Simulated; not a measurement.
# Preparing CdS (P6_3mc) as a host crystal, part 2 of 3

Before any defect goes in: CdS (P6_3mc) at rest, and how it screens a charge.

Plane-wave PAW DFT, r2SCAN; relaxation of the host's cell and atoms; PAW set soft_1 (the session's first sound run).

So far. Step 3 (Dielectric tensors of the host): The principal values of the electronic dielectric tensor are 6.29, 6.29 and 6.38. The principal values of the static dielectric tensor are 9.82, 9.82 and 10.49.

## Step 5: Self-consistent run

This step: plane-wave PAW DFT, r2SCAN; single point of the defect-free supercell, a test of its k-points; PAW set soft_1.

System of this step: CdS (P6_3mc). The cell holds 72 atoms: 36 Cd and 36 S. Its edges and angles: a = 12.492 Å, b = 12.492 Å, c = 13.535 Å, α = 90.0°, β = 90.0°, γ = 120.0°.

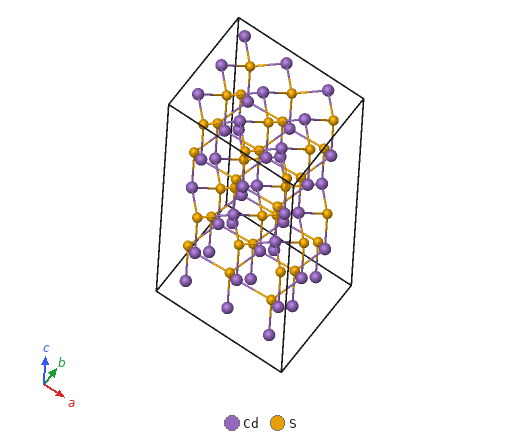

The cell of this step (cadmium purple, sulfur orange). Some periodic images of atoms are drawn too.

pristine.sampling/input.yaml reads:

```yaml
crystal:
  lattice:
    - [12.4916763227, -8.65e-08, 0.0]
    - [-6.2458380864, 10.8181090745, 0.0]
    - [0.0, 0.0, 13.5350131651]
  atoms:
    - { symbol: Cd, position: [0.2222222222, 0.1111111111, 0.2500526153] }
    - { symbol: Cd, position: [0.1111111111, 0.2222222222, 5.26153e-05] }
    - { symbol: S, position: [0.2222222222, 0.1111111111, 0.4384473847] }
    - { symbol: S, position: [0.1111111111, 0.2222222222, 0.1884473847] }
    - { symbol: Cd, position: [0.2222222222, 0.1111111111, 0.7500526153] }
    - { symbol: Cd, position: [0.1111111111, 0.2222222222, 0.5000526153] }
    - { symbol: S, position: [0.2222222222, 0.1111111111, 0.9384473847] }
    - { symbol: S, position: [0.1111111111, 0.2222222222, 0.6884473847] }
    - { symbol: Cd, position: [0.2222222222, 0.4444444444, 0.2500526153] }
    - { symbol: Cd, position: [0.1111111111, 0.5555555556, 5.26153e-05] }
    - { symbol: S, position: [0.2222222222, 0.4444444444, 0.4384473847] }
    - { symbol: S, position: [0.1111111111, 0.5555555556, 0.1884473847] }
    - { symbol: Cd, position: [0.2222222222, 0.4444444444, 0.7500526153] }
    - { symbol: Cd, position: [0.1111111111, 0.5555555556, 0.5000526153] }
    - { symbol: S, position: [0.2222222222, 0.4444444444, 0.9384473847] }
    - { symbol: S, position: [0.1111111111, 0.5555555556, 0.6884473847] }
    - { symbol: Cd, position: [0.2222222222, 0.7777777778, 0.2500526153] }
    - { symbol: Cd, position: [0.1111111111, 0.8888888889, 5.26153e-05] }
    - { symbol: S, position: [0.2222222222, 0.7777777778, 0.4384473847] }
    - { symbol: S, position: [0.1111111111, 0.8888888889, 0.1884473847] }
    - { symbol: Cd, position: [0.2222222222, 0.7777777778, 0.7500526153] }
    - { symbol: Cd, position: [0.1111111111, 0.8888888889, 0.5000526153] }
    - { symbol: S, position: [0.2222222222, 0.7777777778, 0.9384473847] }
    - { symbol: S, position: [0.1111111111, 0.8888888889, 0.6884473847] }
    - { symbol: Cd, position: [0.5555555556, 0.1111111111, 0.2500526153] }
    - { symbol: Cd, position: [0.4444444444, 0.2222222222, 5.26153e-05] }
    - { symbol: S, position: [0.5555555556, 0.1111111111, 0.4384473847] }
    - { symbol: S, position: [0.4444444444, 0.2222222222, 0.1884473847] }
    - { symbol: Cd, position: [0.5555555556, 0.1111111111, 0.7500526153] }
    - { symbol: Cd, position: [0.4444444444, 0.2222222222, 0.5000526153] }
    - { symbol: S, position: [0.5555555556, 0.1111111111, 0.9384473847] }
    - { symbol: S, position: [0.4444444444, 0.2222222222, 0.6884473847] }
    - { symbol: Cd, position: [0.5555555556, 0.4444444444, 0.2500526153] }
    - { symbol: Cd, position: [0.4444444444, 0.5555555556, 5.26153e-05] }
    - { symbol: S, position: [0.5555555556, 0.4444444444, 0.4384473847] }
    - { symbol: S, position: [0.4444444444, 0.5555555556, 0.1884473847] }
    - { symbol: Cd, position: [0.5555555556, 0.4444444444, 0.7500526153] }
    - { symbol: Cd, position: [0.4444444444, 0.5555555556, 0.5000526153] }
    - { symbol: S, position: [0.5555555556, 0.4444444444, 0.9384473847] }
    - { symbol: S, position: [0.4444444444, 0.5555555556, 0.6884473847] }
    - { symbol: Cd, position: [0.5555555556, 0.7777777778, 0.2500526153] }
    - { symbol: Cd, position: [0.4444444444, 0.8888888889, 5.26153e-05] }
    - { symbol: S, position: [0.5555555556, 0.7777777778, 0.4384473847] }
    - { symbol: S, position: [0.4444444444, 0.8888888889, 0.1884473847] }
    - { symbol: Cd, position: [0.5555555556, 0.7777777778, 0.7500526153] }
    - { symbol: Cd, position: [0.4444444444, 0.8888888889, 0.5000526153] }
    - { symbol: S, position: [0.5555555556, 0.7777777778, 0.9384473847] }
    - { symbol: S, position: [0.4444444444, 0.8888888889, 0.6884473847] }
    - { symbol: Cd, position: [0.8888888889, 0.1111111111, 0.2500526153] }
    - { symbol: Cd, position: [0.7777777778, 0.2222222222, 5.26153e-05] }
    - { symbol: S, position: [0.8888888889, 0.1111111111, 0.4384473847] }
    - { symbol: S, position: [0.7777777778, 0.2222222222, 0.1884473847] }
    - { symbol: Cd, position: [0.8888888889, 0.1111111111, 0.7500526153] }
    - { symbol: Cd, position: [0.7777777778, 0.2222222222, 0.5000526153] }
    - { symbol: S, position: [0.8888888889, 0.1111111111, 0.9384473847] }
    - { symbol: S, position: [0.7777777778, 0.2222222222, 0.6884473847] }
    - { symbol: Cd, position: [0.8888888889, 0.4444444444, 0.2500526153] }
    - { symbol: Cd, position: [0.7777777778, 0.5555555556, 5.26153e-05] }
    - { symbol: S, position: [0.8888888889, 0.4444444444, 0.4384473847] }
    - { symbol: S, position: [0.7777777778, 0.5555555556, 0.1884473847] }
    - { symbol: Cd, position: [0.8888888889, 0.4444444444, 0.7500526153] }
    - { symbol: Cd, position: [0.7777777778, 0.5555555556, 0.5000526153] }
    - { symbol: S, position: [0.8888888889, 0.4444444444, 0.9384473847] }
    - { symbol: S, position: [0.7777777778, 0.5555555556, 0.6884473847] }
    - { symbol: Cd, position: [0.8888888889, 0.7777777778, 0.2500526153] }
    - { symbol: Cd, position: [0.7777777778, 0.8888888889, 5.26153e-05] }
    - { symbol: S, position: [0.8888888889, 0.7777777778, 0.4384473847] }
    - { symbol: S, position: [0.7777777778, 0.8888888889, 0.1884473847] }
    - { symbol: Cd, position: [0.8888888889, 0.7777777778, 0.7500526153] }
    - { symbol: Cd, position: [0.7777777778, 0.8888888889, 0.5000526153] }
    - { symbol: S, position: [0.8888888889, 0.7777777778, 0.9384473847] }
    - { symbol: S, position: [0.7777777778, 0.8888888889, 0.6884473847] }
basis:
  ecutwfc: 500
  xc_grid: 2
hamiltonian:
  xc: r2scan
  pseudopotentials: { kind: paw, paw: { folder: soft_1 } }
kpoints:
  mp_grid: { grid: [1, 1, 1], shift: [0.25, 0.25, 0.25] }
scf:
  occupations: { method: fermi_dirac, width: 0.01 }
  max_iter: 80
```

Launch:

```sh
> dft run input.yaml --threads 10 --pin off --max-ram 37683MiB --backend cuda --events-out ev --progress --plain --runs-dir out
```

Numbers of over 12 decimals in the logs are rounded to 6 here.

The program printed:

```text
[...]
device memory: the entry about to start is reckoned to put 8.9 GiB on a device that reports 78.6 GiB free
GPU FFT provider: cuFFT
GPU libraries: cuBLAS 13.8.2, cuFFT 12.4.0, cuSOLVER 12.3.4
Crystal: 72 atoms, lattice volume = 1829.072 Å³
Basis set: ecut = 500 eV, 46549 PW (Γ), exchange–correlation on 192×192×200 points (8 copies of the dense FFT grid, shifted against one another)
Bands: 540, of which v1, the nominal top of the filled ones, is band 468 counted from 1 (467 counted from 0)
Symmetry: 36 space group operations
k-points: 1
[...]
GPU buffer pool allocated for 921600 grid points (all kernels)
GPU transforms: local potential and band sums: pruned to the plane-wave sphere, on 96×96×100
[...]
SCF iter   8: F=-330325.102043 eV  HF=-330325.102043 eV  |F-HF|=3.13e-8  |Δ(HF+E_count)|=   1.57e-6  Δρ=2.23e-6  dr2=1.02e-7  dr2_τ=5.12e-9  ethr=1.07e-10  ⟨swp⟩=3.0  Hψ=1120  notcnv=0
SCF 1 converged in 8 iterations: F = -330325.102043 eV  dr2 = 1.02e-7
[...]
SCF converged after 8 iterations
Free energy (F): -330325.102043 eV
[...]
Internal energy: -330325.102043 eV  (E = F + TS)
E sigma→0 (E₀):  -330325.102043 eV
Fermi energy:    7.547533 eV
[...]
```

Wall time 2.5 s (1 × NVIDIA H100 80GB HBM3 with 10 threads of AMD EPYC 7R13 (Zen 3), shared host); peak memory 1.5 GiB; 4 s of CPU time.

This step gave:

```
energy over dense mesh : -0.01097 eV/atom
```

## Step 6: Defect free supercell relaxed from its symmetric sites

This cell, the one that will hold the defects, is built from the relaxed host. Its coarser k-points can move the atoms a little, so it is relaxed from the symmetric sites, as the reference for the test of stability.

This step: plane-wave PAW DFT, r2SCAN; relaxation of the defect-free supercell from its symmetric sites; PAW set soft_1.

pristine.symmetric/input.yaml, as its differences from pristine.sampling/input.yaml of step 5:

```diff
@@ -89 +89,12 @@
   max_iter: 80
+output:
+  forces: true
+relax:
+  f_tol: 0.01
+  max_steps: 60
+  escape_saddle: false
+checkpoint:
+  write: "../pristine.symmetric.run"
+  compress: false
+  write_wavefunctions: false
+  write_every: 100000
```

The program printed:

```text
[...]
GPU FFT provider: cuFFT
GPU libraries: cuBLAS 13.8.2, cuFFT 12.4.0, cuSOLVER 12.3.4
Crystal: 72 atoms, lattice volume = 1829.072 Å³
Basis set: ecut = 500 eV, 46549 PW (Γ), exchange–correlation on 192×192×200 points (8 copies of the dense FFT grid, shifted against one another)
Bands: 562, of which v1, the nominal top of the filled ones, is band 468 counted from 1 (467 counted from 0)
Symmetry: 36 space group operations
k-points: 1
[...]
GPU buffer pool allocated for 921600 grid points (all kernels)
[...]
SCF iter   7: F=-330325.102042 eV  HF=-330325.102041 eV  |F-HF|=9.89e-7  |Δ(HF+E_count)|=   3.29e-5  Δρ=9.11e-6  dr2=1.90e-6  dr2_τ=7.47e-8  ethr=2.67e-10  ⟨swp⟩=3.0  Hψ=2119  notcnv=0
SCF 1 converged in 7 iterations: F = -330325.102042 eV  dr2 = 1.90e-6
[...]
relax step   1: F+E_penalty+E_count = -330325.10204233 eV  Δ(F+E_penalty+E_count) = +0.000e0 eV  max|allowed force component| = 1.741e-2 eV/Å  Δτ_max = 0.0000 Å  (7 SCF iters, dr2 threshold 2.50e-6 eV, accepted)
[...]
SCF iter   6: F=-330325.104555 eV  HF=-330325.104555 eV  |F-HF|=2.62e-8  |Δ(HF+E_count)|=   7.92e-8  Δρ=1.54e-6  dr2=4.81e-8  dr2_τ=1.71e-9  ethr=1.07e-11  ⟨swp⟩=3.0  Hψ=1987  notcnv=0
SCF 2 converged in 6 iterations: F = -330325.104555 eV  dr2 = 4.81e-8
relax step   2: F+E_penalty+E_count = -330325.10455477 eV  Δ(F+E_penalty+E_count) = -2.512e-3 eV  max|allowed force component| = 7.696e-3 eV/Å  Δτ_max = 0.0043 Å  (6 SCF iters, accepted)
[...]
SCF iter   2: F=-330325.104555 eV  HF=-330325.104555 eV  |F-HF|=3.49e-10  |Δ(HF+E_count)|=   1.19e-8  Δρ=6.49e-7  dr2=1.24e-8  dr2_τ=4.94e-10  ethr=5.06e-12  ⟨swp⟩=3.0  Hψ=1322  notcnv=0
SCF 3 converged in 2 iterations: F = -330325.104555 eV  dr2 = 1.24e-8
SCF converged after 2 iterations
Free energy (F): -330325.104555 eV
[...]
Internal energy: -330325.104555 eV  (E = F + TS)
E sigma→0 (E₀):  -330325.104555 eV
Fermi energy:    7.547870 eV
[...]
--- Forces (eV/Å), atoms counted from 1 ---
  atom   1  Cd     0.00770611    -0.00433824    -0.00747384
  atom   2  Cd    -0.00761008     0.00450457    -0.00747384
  atom   3  S      0.00407543    -0.00246472     0.00600401
  atom   4  S     -0.00417222     0.00229706     0.00600401
  atom   5  Cd     0.00770611    -0.00433824    -0.00747384
  atom   6  Cd    -0.00761008     0.00450457    -0.00747384
  atom   7  S      0.00407543    -0.00246472     0.00600401
  atom   8  S     -0.00417222     0.00229706     0.00600401
  atom   9  Cd     0.00770611    -0.00433824    -0.00747384
  atom  10  Cd    -0.00761008     0.00450457    -0.00747384
  atom  11  S      0.00407543    -0.00246472     0.00600401
  atom  12  S     -0.00417222     0.00229706     0.00600401
  atom  13  Cd     0.00770611    -0.00433824    -0.00747384
  atom  14  Cd    -0.00761008     0.00450457    -0.00747384
  atom  15  S      0.00407543    -0.00246472     0.00600401
  atom  16  S     -0.00417222     0.00229706     0.00600401
  atom  17  Cd     0.00770611    -0.00433824    -0.00747384
  atom  18  Cd    -0.00761008     0.00450457    -0.00747384
  atom  19  S      0.00407543    -0.00246472     0.00600401
  atom  20  S     -0.00417222     0.00229706     0.00600401
  atom  21  Cd     0.00770611    -0.00433824    -0.00747384
  atom  22  Cd    -0.00761008     0.00450457    -0.00747384
  atom  23  S      0.00407543    -0.00246472     0.00600401
  atom  24  S     -0.00417222     0.00229706     0.00600401
  atom  25  Cd     0.00770611    -0.00433824    -0.00747384
  atom  26  Cd    -0.00761008     0.00450457    -0.00747384
  atom  27  S      0.00407543    -0.00246472     0.00600401
  atom  28  S     -0.00417222     0.00229706     0.00600401
  atom  29  Cd     0.00770611    -0.00433824    -0.00747384
  atom  30  Cd    -0.00761008     0.00450457    -0.00747384
  atom  31  S      0.00407543    -0.00246472     0.00600401
  atom  32  S     -0.00417222     0.00229706     0.00600401
  atom  33  Cd     0.00770611    -0.00433824    -0.00747384
  atom  34  Cd    -0.00761008     0.00450457    -0.00747384
  atom  35  S      0.00407543    -0.00246472     0.00600401
  atom  36  S     -0.00417222     0.00229706     0.00600401
  atom  37  Cd     0.00770611    -0.00433824    -0.00747384
  atom  38  Cd    -0.00761008     0.00450457    -0.00747384
  atom  39  S      0.00407543    -0.00246472     0.00600401
  atom  40  S     -0.00417222     0.00229706     0.00600401
[...]
atom  61  Cd     0.00770611    -0.00433824    -0.00747384
  atom  62  Cd    -0.00761008     0.00450457    -0.00747384
  atom  63  S      0.00407543    -0.00246472     0.00600401
  atom  64  S     -0.00417222     0.00229706     0.00600401
  atom  65  Cd     0.00770611    -0.00433824    -0.00747384
  atom  66  Cd    -0.00761008     0.00450457    -0.00747384
  atom  67  S      0.00407543    -0.00246472     0.00600401
  atom  68  S     -0.00417222     0.00229706     0.00600401
  atom  69  Cd     0.00770611    -0.00433824    -0.00747384
  atom  70  Cd    -0.00761008     0.00450457    -0.00747384
  atom  71  S      0.00407543    -0.00246472     0.00600401
  atom  72  S     -0.00417222     0.00229706     0.00600401
  max |Σ_I F_I| component: 5.29e-2 eV/Å
--- Relaxed structure (2 steps of the walk, 2 accepted, 0 SCFs on fresh bases) ---
  F+E_penalty+E_count = -330325.10455477 eV   max|allowed force component| = 7.696e-3 eV/Å
  atoms:
    - { symbol: Cd, position: [0.222415, 0.110921, 0.249967] }
    - { symbol: Cd, position: [0.110921, 0.222415, -3.307349312549424e-5] }
    - { symbol: S, position: [0.222135, 0.111196, 0.438533] }
    - { symbol: S, position: [0.111196, 0.222135, 0.188533] }
    - { symbol: Cd, position: [0.222415, 0.110921, 0.749967] }
    - { symbol: Cd, position: [0.110921, 0.222415, 0.499967] }
    - { symbol: S, position: [0.222135, 0.111196, 0.938533] }
    - { symbol: S, position: [0.111196, 0.222135, 0.688533] }
    - { symbol: Cd, position: [0.222415, 0.444254, 0.249967] }
    - { symbol: Cd, position: [0.110921, 0.555749, -3.307349312549423e-5] }
    - { symbol: S, position: [0.222135, 0.444529, 0.438533] }
    - { symbol: S, position: [0.111196, 0.555468, 0.188533] }
    - { symbol: Cd, position: [0.222415, 0.444254, 0.749967] }
    - { symbol: Cd, position: [0.110921, 0.555749, 0.499967] }
    - { symbol: S, position: [0.222135, 0.444529, 0.938533] }
    - { symbol: S, position: [0.111196, 0.555468, 0.688533] }
    - { symbol: Cd, position: [0.222415, 0.777587, 0.249967] }
    - { symbol: Cd, position: [0.110921, 0.889082, -3.3073493125494255e-5] }
    - { symbol: S, position: [0.222135, 0.777863, 0.438533] }
    - { symbol: S, position: [0.111196, 0.888801, 0.188533] }
    - { symbol: Cd, position: [0.222415, 0.777587, 0.749967] }
    - { symbol: Cd, position: [0.110921, 0.889082, 0.499967] }
    - { symbol: S, position: [0.222135, 0.777863, 0.938533] }
    - { symbol: S, position: [0.111196, 0.888801, 0.688533] }
    - { symbol: Cd, position: [0.555749, 0.110921, 0.249967] }
    - { symbol: Cd, position: [0.444254, 0.222415, -3.307349312549424e-5] }
    - { symbol: S, position: [0.555468, 0.111196, 0.438533] }
    - { symbol: S, position: [0.444529, 0.222135, 0.188533] }
    - { symbol: Cd, position: [0.555749, 0.110921, 0.749967] }
    - { symbol: Cd, position: [0.444254, 0.222415, 0.499967] }
    - { symbol: S, position: [0.555468, 0.111196, 0.938533] }
    - { symbol: S, position: [0.444529, 0.222135, 0.688533] }
    - { symbol: Cd, position: [0.555749, 0.444254, 0.249967] }
    - { symbol: Cd, position: [0.444254, 0.555749, -3.307349312549424e-5] }
    - { symbol: S, position: [0.555468, 0.444529, 0.438533] }
    - { symbol: S, position: [0.444529, 0.555468, 0.188533] }
    - { symbol: Cd, position: [0.555749, 0.444254, 0.749967] }
    - { symbol: Cd, position: [0.444254, 0.555749, 0.499967] }
    - { symbol: S, position: [0.555468, 0.444529, 0.938533] }
    - { symbol: S, position: [0.444529, 0.555468, 0.688533] }
    - { symbol: Cd, position: [0.555749, 0.777587, 0.249967] }
    - { symbol: Cd, position: [0.444254, 0.889082, -3.3073493125494255e-5] }
    - { symbol: S, position: [0.555468, 0.777863, 0.438533] }
    - { symbol: S, position: [0.444529, 0.888801, 0.188533] }
    - { symbol: Cd, position: [0.555749, 0.777587, 0.749967] }
    - { symbol: Cd, position: [0.444254, 0.889082, 0.499967] }
    - { symbol: S, position: [0.555468, 0.777863, 0.938533] }
    - { symbol: S, position: [0.444529, 0.888801, 0.688533] }
    - { symbol: Cd, position: [0.889082, 0.110921, 0.249967] }
    - { symbol: Cd, position: [0.777587, 0.222415, -3.307349312549423e-5] }
    - { symbol: S, position: [0.888801, 0.111196, 0.438533] }
    - { symbol: S, position: [0.777863, 0.222135, 0.188533] }
    - { symbol: Cd, position: [0.889082, 0.110921, 0.749967] }
    - { symbol: Cd, position: [0.777587, 0.222415, 0.499967] }
    - { symbol: S, position: [0.888801, 0.111196, 0.938533] }
    - { symbol: S, position: [0.777863, 0.222135, 0.688533] }
    - { symbol: Cd, position: [0.889082, 0.444254, 0.249967] }
    - { symbol: Cd, position: [0.777587, 0.555749, -3.307349312549424e-5] }
    - { symbol: S, position: [0.888801, 0.444529, 0.438533] }
    - { symbol: S, position: [0.777863, 0.555468, 0.188533] }
    - { symbol: Cd, position: [0.889082, 0.444254, 0.749967] }
    - { symbol: Cd, position: [0.777587, 0.555749, 0.499967] }
    - { symbol: S, position: [0.888801, 0.444529, 0.938533] }
    - { symbol: S, position: [0.777863, 0.555468, 0.688533] }
    - { symbol: Cd, position: [0.889082, 0.777587, 0.249967] }
    - { symbol: Cd, position: [0.777587, 0.889082, -3.307349312549424e-5] }
    - { symbol: S, position: [0.888801, 0.777863, 0.438533] }
    - { symbol: S, position: [0.777863, 0.888801, 0.188533] }
    - { symbol: Cd, position: [0.889082, 0.777587, 0.749967] }
    - { symbol: Cd, position: [0.777587, 0.889082, 0.499967] }
    - { symbol: S, position: [0.888801, 0.777863, 0.938533] }
    - { symbol: S, position: [0.777863, 0.888801, 0.688533] }
```

Elapsed: 4.2 s, on 1 × NVIDIA H100 80GB HBM3 with 10 threads; peak memory 1.6 GiB.

No atom moved by 0.005 Å in the relaxation.

(Continued in part 3 of 3.)

[Logs are printed without paths, hosts, clocks, repeated set-up lines and the standing remarks that a program may print on its own settings, such as how far it seeks lower states.]

[Hosts, paths, dates, database ids (printed as entryN), source tags and the programs' standing remarks are cut or masked in the printed files.]

[Runs of the host that timed out are not shown.]

[For some hosts the program warned that the k-mesh of the response run may be too coarse for force constants and the static dielectric constant; such warnings are not always shown.]

[The program warned that the k-mesh of a response run behind this text may be too coarse: force constants, and the static dielectric constant and all else formed from them, are not shown converged.]
